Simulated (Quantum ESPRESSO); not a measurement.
# Counting the atoms in a cell of Rb

Rb, cubic, space group Im3̄m (No. 229), with a = 5.432 Å. This is the relaxed structure, by PBEsol with D3(BJ) dispersion in Quantum ESPRESSO.

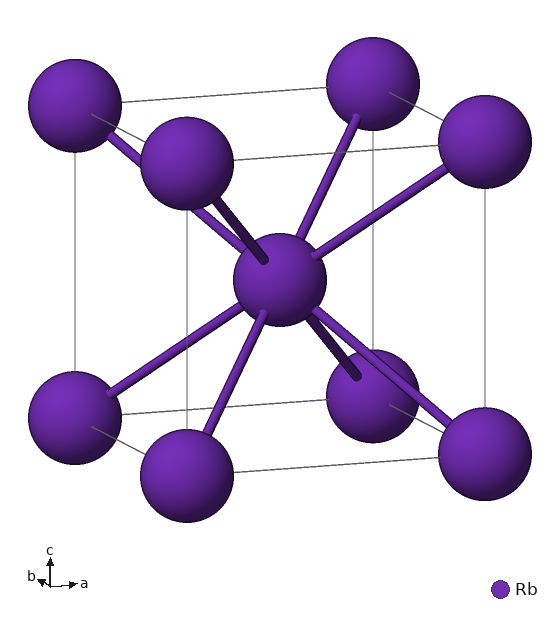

The picture shows more atoms than one cell owns: a corner is shared by eight cells, an edge by four and a face by two. That gives:

| element | place | drawn | share of each | atoms |
| --- | --- | --- | --- | --- |
| Rb | at a corner | 8 | 1/8 | 1 |
| Rb | inside | 1 | 1 | 1 |

So the cell holds 2 Rb.

Its volume is 160.24 Å³ and the atoms in it weigh 170.94 u, so the density is 170.94 × 1.6605 / 160.24 = 1.77 g/cm³.

Run time: 39 s on 4 MPI ranks of Arm Neoverse V2, shared host (Quantum ESPRESSO's pw.x, cell relaxation, PBEsol+D3(BJ), Rb, 1 atom, k-mesh 8×8×8, cutoff 612.3 eV).

[This study's Quantum ESPRESSO runs used version 7.5.]
